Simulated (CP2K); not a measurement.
# C2H6O (dimethyl ether) at PBE/cc-pVDZ

What is the vertical singlet–triplet gap of C2H6O (dimethyl ether) at PBE/cc-pVDZ? 

The calculation is run with CP2K 2026.2.

1 further run of the same task is left out (set aside as unsound or not needed).

**Measured values to compare with.**

From NIST CCCBDB, for the gas: dipole moment 1.3 D.

The runs below are set against these values where they give the same quantity.

## Step 1: The molecule

The species is C2H6O (9 atoms), meant as a singlet with charge 0. As SMILES, `COC`. Geometry: relaxed at PBE0-D4/def2-TZVP.

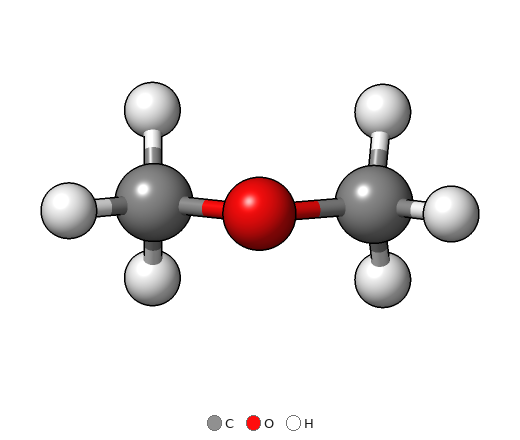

The structure, seen from a chosen angle (carbon grey, oxygen red, hydrogen white).

## Step 2: A single-point energy at PBE/cc-pVDZ

Contents of run.inp:

```
&GLOBAL
    PROJECT_NAME run
    RUN_TYPE ENERGY
    PRINT_LEVEL MEDIUM
&END GLOBAL

&FORCE_EVAL
    METHOD QUICKSTEP
    &DFT
        BASIS_SET_FILE_NAME ./cc_pvdz.basis
        POTENTIAL_FILE_NAME POTENTIAL
        CHARGE 0
        MULTIPLICITY 1
        &QS
            METHOD GAPW
            EPS_DEFAULT 1.0E-10
        &END QS
        &MGRID
            CUTOFF 280
            REL_CUTOFF 50
            NGRIDS 4
        &END MGRID
        # cluster boundary conditions
        &POISSON
            PERIODIC NONE
            POISSON_SOLVER MULTIPOLE
        &END POISSON
        # self-consistent field
        &SCF
            SCF_GUESS ATOMIC
            EPS_SCF 1.0E-07
            MAX_SCF 150
            ADDED_MOS 3
            &DIAGONALIZATION
                ALGORITHM STANDARD
            &END DIAGONALIZATION
            &MIXING
                METHOD BROYDEN_MIXING
                ALPHA 0.3
                NBUFFER 8
            &END MIXING
        &END SCF
        # functional
        &XC
            &XC_FUNCTIONAL
                &GGA_X_PBE
                &END GGA_X_PBE
                &GGA_C_PBE
                &END GGA_C_PBE
            &END XC_FUNCTIONAL
        &END XC
        # extra output
        &PRINT
            &MOMENTS
                PERIODIC F
                REFERENCE COM
                MAX_MOMENT 1
            &END MOMENTS
            &MO ON
                ENERGIES T
                OCCUPATION_NUMBERS T
                NDIGITS 6
                &EACH
                    QS_SCF 0
                &END EACH
                ADD_LAST NUMERIC
            &END MO
            &LOWDIN ON
            &END LOWDIN
            &HIRSHFELD OFF
            &END HIRSHFELD
        &END PRINT
    &END DFT
    # atoms, cell and kinds
    &SUBSYS
        # vacuum box
        &CELL
            ABC [angstrom] 9.7 10.2 10.1
            PERIODIC NONE
        &END CELL
        &COORD
            UNIT bohr
            C     -0.7808159     1.6491073    -1.2194970
            O      1.0646339    -0.2415637    -1.1262390
            C      0.9052733    -1.6773398     1.0878397
            H     -2.6978675     0.8484870    -1.1682098
            H     -0.5350382     2.6779687    -2.9876381
            H     -0.5913520     2.9802682     0.3650573
            H     -0.9325609    -2.6342782     1.2470492
            H      2.3941318    -3.1000390     1.0206222
            H      1.1735955    -0.5026294     2.7809966
        &END COORD
        &TOPOLOGY
            &CENTER_COORDINATES
            &END CENTER_COORDINATES
        &END TOPOLOGY
        &KIND C
            BASIS_SET cc-pVDZ
            POTENTIAL ALL
            LEBEDEV_GRID 194
            RADIAL_GRID 100
        &END KIND
        &KIND O
            BASIS_SET cc-pVDZ
            POTENTIAL ALL
            LEBEDEV_GRID 194
            RADIAL_GRID 100
        &END KIND
        &KIND H
            BASIS_SET cc-pVDZ
            POTENTIAL ALL
            LEBEDEV_GRID 194
            RADIAL_GRID 100
        &END KIND
    &END SUBSYS
&END FORCE_EVAL
```

On the command line:

```console
OMP_NUM_THREADS=1 cp2k.psmp run.inp > run.out
```

Output:

```text
CP2K| version string:                                       CP2K version 2026.2
 CP2K| Input file name                                                   run.inp

 GLOBAL| Basis set file name                                     ./cc_pvdz.basis
 GLOBAL| Potential file name                                           POTENTIAL
 GLOBAL| Coordinate file name                                      __STD_INPUT__
 GLOBAL| Method name                                                        CP2K
 GLOBAL| Project name                                                        run
 GLOBAL| Run type                                                         ENERGY
 GLOBAL| FFT library                                                       FFTW3
 GLOBAL| Diagonalization library                                       ScaLAPACK
 GLOBAL| Global print level                                               MEDIUM
 GLOBAL| Total number of message passing processes                             1
 GLOBAL| Number of threads for this process                                    1
 GLOBAL| CPU model name                                                  UNKNOWN

 CELL| Volume [angstrom^3]:                                           999.294000
 CELL| Vector a [angstrom]:       9.700     0.000     0.000   |a| =     9.700000
 CELL| Vector b [angstrom]:       0.000    10.200     0.000   |b| =    10.200000
 CELL| Vector c [angstrom]:       0.000     0.000    10.100   |c| =    10.100000
 CELL| Angle (b,c), alpha [degree]:                                    90.000000
 CELL| Angle (a,c), beta  [degree]:                                    90.000000
 CELL| Angle (a,b), gamma [degree]:                                    90.000000
 CELL| Numerically orthorhombic:                                             YES
 CELL| Periodicity                                                          NONE

 GENERATE|  Preliminary Number of Bonds generated:                             0
 GENERATE|  Achieved consistency in connectivity generation.

 PW_GRID| Information for grid number                                          1
 PW_GRID| Cutoff [a.u.]                                                     30.6
 PW_GRID| spherical cutoff:                                                   NO
 PW_GRID|   Bounds   1              0      49                Points:          50
 PW_GRID|   Bounds   2              0      49                Points:          50
 PW_GRID|   Bounds   3              0      49                Points:          50
 PW_GRID| Volume element (a.u.^3)  0.5395E-01     Volume (a.u.^3)      6743.5703
 PW_GRID| Grid span                                                    HALFSPACE

 DFT| Spin restricted Kohn-Sham (RKS) calculation                            RKS
 DFT| Multiplicity                                                             1
 DFT| Number of spin states                                                    1
 DFT| Charge                                                                   0
 DFT| Self-interaction correction (SIC)                                       NO
 DFT| Cutoffs: density                                              1.000000E-10
 DFT|          gradient                                             1.000000E-10
 DFT|          tau                                                  1.000000E-10
 DFT|          cutoff_smoothing_range                               0.000000E+00
 DFT| XC density smoothing                                                  NONE
 DFT| XC derivatives                                                          PW

 FUNCTIONAL| GGA_X_PBE:
 FUNCTIONAL| {scale=1.000, spin-unpolarized}
 FUNCTIONAL| GGA_C_PBE:
 FUNCTIONAL| {scale=1.000, spin-unpolarized}

 QS| Method:                                                                GAPW
 QS| Density plane wave grid type                        NON-SPHERICAL FULLSPACE
 QS| Number of grid levels:                                                    4
 QS| Density cutoff [a.u.]:                                                140.0
 QS| Multi grid cutoff [a.u.]: 1) grid level                               140.0
 QS|                           2) grid level                                46.7
 QS|                           3) grid level                                15.6
 QS|                           4) grid level                                 5.2
 QS| Grid level progression factor:                                          3.0
 QS| Relative density cutoff [a.u.]:                                        25.0
 QS| Interaction thresholds: eps_pgf_orb:                                1.0E-05
 QS|                         eps_filter_matrix:                          0.0E+00
 QS|                         eps_core_charge:                            1.0E-12
 QS|                         eps_rho_gspace:                             1.0E-10
 QS|                         eps_rho_rspace:                             1.0E-10
 QS|                         eps_gvg_rspace:                             1.0E-05
 QS|                         eps_ppl:                                    1.0E-02
 QS|                         eps_ppnl:                                   1.0E-07
 QS| GAPW|      One center basis from orbital basis primitives
 QS| GAPW|                   eps_fit:                                    1.0E-04
 QS| GAPW|                   eps_iso:                                    1.0E-12
 QS| GAPW|                   eps_svd:                                    1.0E-08
 QS| GAPW|                   eps_cpc:                                    1.0E-10
 QS| GAPW|   atom-r-grid: quadrature:                                     GC_LOG
 QS| GAPW|      atom-s-grid:  max l :                                          4
[... 180 lines left out ...]
  Step     Update method      Time    Convergence         Total energy    Change
[... 1 line left out ...]
  Decoupling Energy:                                              -0.0000000572
[... 1 line left out ...]
  Decoupling Energy:                                              -0.0007457148
[... 1 line left out ...]
  Decoupling Energy:                                              -0.0003816340
[... 1 line left out ...]
  Decoupling Energy:                                               0.0000017343
[... 1 line left out ...]
  Decoupling Energy:                                               0.0000564037
[... 1 line left out ...]
  Decoupling Energy:                                               0.0000624415
[... 1 line left out ...]
  Decoupling Energy:                                               0.0000704811
[... 1 line left out ...]
  Decoupling Energy:                                               0.0000741954
[... 1 line left out ...]
  Decoupling Energy:                                               0.0000758230
[... 1 line left out ...]
  Decoupling Energy:                                               0.0000755080
[... 1 line left out ...]
  Decoupling Energy:                                               0.0000756066
[... 1 line left out ...]
  Decoupling Energy:                                               0.0000759103
[... 1 line left out ...]
  Decoupling Energy:                                               0.0000759596
[... 1 line left out ...]
  Decoupling Energy:                                               0.0000759299
[... 1 line left out ...]
  Decoupling Energy:                                               0.0000758759
[... 1 line left out ...]
  Decoupling Energy:                                               0.0000759042
[... 1 line left out ...]
  Decoupling Energy:                                               0.0000759041
[... 1 line left out ...]
  Decoupling Energy:                                               0.0000758885
    18 Broy./Diag. 0.30E+00    1.1     0.00000368      -154.8257765250  6.37E-06
  Decoupling Energy:                                               0.0000758839
    19 Broy./Diag. 0.30E+00    1.1     0.00000131      -154.8257579028  1.86E-05
  Decoupling Energy:                                               0.0000758809
    20 Broy./Diag. 0.30E+00    1.1     0.00000085      -154.8257538135  4.09E-06
  Decoupling Energy:                                               0.0000758796
    21 Broy./Diag. 0.30E+00    1.1     0.00000033      -154.8257525260  1.29E-06
  Decoupling Energy:                                               0.0000758778
    22 Broy./Diag. 0.30E+00    1.1     0.00000028      -154.8257556068 -3.08E-06
  Decoupling Energy:                                               0.0000758777
    23 Broy./Diag. 0.30E+00    1.1     0.00000026      -154.8257567477 -1.14E-06
  Decoupling Energy:                                               0.0000758777
    24 Broy./Diag. 0.30E+00    1.1     0.00000015      -154.8257566838  6.39E-08
  Decoupling Energy:                                               0.0000758774
    25 Broy./Diag. 0.30E+00    1.1     0.00000010      -154.8257557771  9.07E-07
  Decoupling Energy:                                               0.0000758774
    26 Broy./Diag. 0.30E+00    1.1     0.00000002      -154.8257560443 -2.67E-07

  *** SCF run converged in    26 steps ***

  Electronic density on regular grids:        -20.3777251520        5.6222748480
  Core density on regular grids:               26.0000000000        0.0000000000
  Hard and soft densities (Lebedev):          -45.8890046185      -40.2667334831
  Total Rho_soft + Rho1_hard - Rho1_soft      -25.9999962875
  Total charge density (r-space):               0.0000037125
  Total Rho_soft + Rho0_soft (g-space):         0.0000036443

  Overlap energy of the core charge distribution:               0.00000449261510
  Self energy of the core charge distribution:               -139.59845721918731
  Core Hamiltonian energy:                                    -17.93917951626503
  Hartree energy:                                              47.98944514343573
  Exchange-correlation energy:                                 -9.49442590722720

  GAPW| Exc from hard and soft atomic rho1:                   -11.99547236587473
  GAPW| local Eh = 1 center integrals:                        -23.78767067179855

  Total energy:                                              -154.82575604430198

 MO| EIGENVALUES AND OCCUPATION NUMBERS
 MO|
 MO|  Index      Eigenvalue [a.u.]        Eigenvalue [eV]             Occupation
 MO|      1             -18.760756            -510.506128               2.000000
 MO|      2              -9.929225            -270.187952               2.000000
 MO|      3              -9.929206            -270.187427               2.000000
[... 12 lines of this table left out ...]
 MO|     16               0.096975               2.638815               0.000000
 MO| Sum:                                                              26.000000
 MO| E(Fermi):           -0.201714 a.u.         -5.488926 eV
 MO| Band gap:            0.244402 a.u.          6.650518 eV

 !-----------------------------------------------------------------------------!
                     Mulliken Population Analysis

 #  Atom  Element  Kind  Atomic population                           Net charge
       1     C        1          5.916837                              0.083163
       2     O        2          8.268943                             -0.268943
       3     C        1          5.916799                              0.083201
[... 5 lines of this table left out ...]
       9     H        3          0.990548                              0.009452
 # Total charge                             26.000000                 -0.000000

 !-----------------------------------------------------------------------------!

 LOWDIN POPULATION ANALYSIS

 #  Atom  Element  Kind  Atomic population                           Net charge
       1     C        1          6.303714                             -0.303714
       2     O        2          8.200753                             -0.200753
       3     C        1          6.303715                             -0.303715
[... 5 lines of this table left out ...]
       9     H        3          0.873958                              0.126042
 # Total charge                             26.000000                  0.000000

 ELECTRIC/MAGNETIC MOMENTS
  Reference Point [Bohr]              9.69321451      9.61213638      9.24849545
  Charges
    Electronic=    -26.00000000    Core=    26.00000000    Total=     0.00000000
  Dipoles are based on the traditional operator.
  Dipole moment [Debye]
    X= -0.6922322E+00 Y=  0.1566798E+00 Z=  0.7310153E+00  Total=      1.0188804

 ENERGY| Total FORCE_EVAL ( QS ) energy [hartree]           -154.825756044301983

 MEMORY| Estimated peak process memory [MiB]                                 959

 -------------------------------------------------------------------------------
 ----                             MULTIGRID INFO                            ----
 -------------------------------------------------------------------------------
 count for grid        1:          24154          cutoff [a.u.]          140.00
 count for grid        2:           2551          cutoff [a.u.]           46.67
 count for grid        3:            887          cutoff [a.u.]           15.56
 count for grid        4:             28          cutoff [a.u.]            5.19
 total gridlevel count  :          27620

 -------------------------------------------------------------------------------
 -                                                                             -
 -                                T I M I N G                                  -
 -                                                                             -
 -------------------------------------------------------------------------------
 SUBROUTINE                       CALLS  ASD         SELF TIME        TOTAL TIME
                                MAXIMUM       AVERAGE  MAXIMUM  AVERAGE  MAXIMUM
 CP2K                                 1  1.0    0.015    0.015   28.637   28.637
 qs_energies                          1  2.0    0.000    0.000   28.332   28.332
 scf_env_do_scf                       1  3.0    0.000    0.000   28.020   28.020
 scf_env_do_scf_inner_loop           26  4.0    0.002    0.002   28.020   28.020
 qs_ks_update_qs_env                 26  5.0    0.000    0.000   22.554   22.554
 rebuild_ks_matrix                   26  6.0    0.000    0.000   22.553   22.553
 qs_ks_build_kohn_sham_matrix        26  7.0    0.004    0.004   22.553   22.553
 qs_vxc_create                       26  8.0    0.000    0.000   12.484   12.484
 xc_vxc_pw_create                    26  9.0    0.144    0.144   12.484   12.484
 fft_wrap_pw1pw2                    498 10.1    0.007    0.007   11.106   11.106
 fft_wrap_pw1pw2_140                339 11.4    0.075    0.075   10.787   10.787
 xc_rho_set_and_dset_create          26 10.0    0.097    0.097    8.207    8.207
 xc_functional_eval                 988 10.1    0.004    0.004    7.833    7.833
 libxc_lda_eval                     988 11.1    7.822    7.822    7.829    7.829
 fft3d_s                            499 12.1    6.525    6.525    6.535    6.535
 -------------------------------------------------------------------------------

 -------------------------------------------------------------------------------
```

Run time: 29 s. Hardware: 1 thread of Arm Neoverse V1, shared host; peak memory 0.94 GiB.

[end of part 1 of 2]
